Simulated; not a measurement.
# Monte Carlo for the magnet NiPtF₆

NiPtF₆, trigonal, space group R3̄ (No. 148); a = 4.930 Å and c = 13.680 Å. Exchange couplings were calculated with the PBEsol+U functional (a plane-wave cutoff of 420 eV and 8 × 8 × 8 k-points), with U = 7.8 eV on Ni d, in the ferromagnetic state. A classical Heisenberg model with these couplings (pairs out to 8.8 Å, 512 spins in a periodic cell) was then sampled by Monte Carlo. The order parameter is 1 when all spins follow the pattern of the state that the couplings come from.

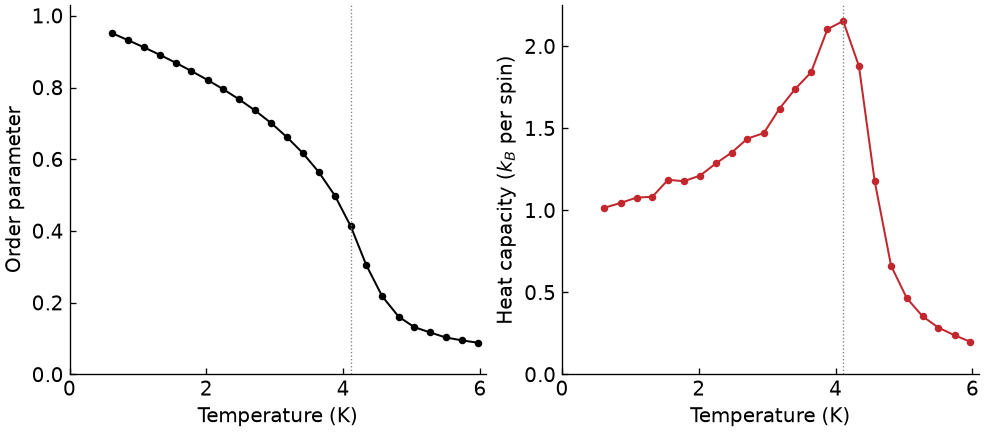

The heat capacity is highest at 4 K, and the order parameter falls through one half at 4 K. Mean-field theory with the same couplings gives 5 K, 26 % more: it leaves out fluctuations, and the small cell moves the peak down by a few per cent too. The heat capacity tends to about 1 k_B per spin at low temperature, as it must for classical spins; real, quantum spins freeze out and it goes to zero. This is the order of the calculation; it isn't set against experiment here.

Measured cost: 9.3 min on 4 threads of Arm Neoverse V1, shared host (SCF, exchange couplings and bands, from a saved state, PBEsol+U, spin-polarised, NiPtF6, 8 atoms, k-mesh 8×8×8, cutoff 420 eV). The earlier runs whose files it reads are not counted.
